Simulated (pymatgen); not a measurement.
# Powder pattern of CeCl₃

CeCl₃, hexagonal, space group P6₃/m (No. 176); a = 7.505 Å and c = 4.298 Å (computed by DFT). The neutron powder pattern was calculated from the crystal structure from 0° to 80° for neutrons of 2.0775 Å (kinematic theory, the nuclei alone scatter, the atoms at rest). Lines under 0.5 % of the strongest are left out.

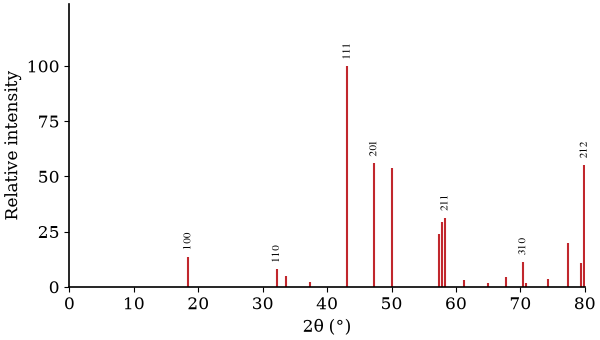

The strongest line is (111) at 2θ = 43.12°, which by Bragg's law belongs to a spacing of 2.827 Å. The next strongest, (201) at 47.25°, reaches 56 % of it. Towards low angles the pattern ends with (100) at 18.39°, from planes 6.499 Å apart.

The run (pymatgen, neutron powder pattern, CeCl3) took 2.4 s on 1 thread of Arm Neoverse N1, shared host.
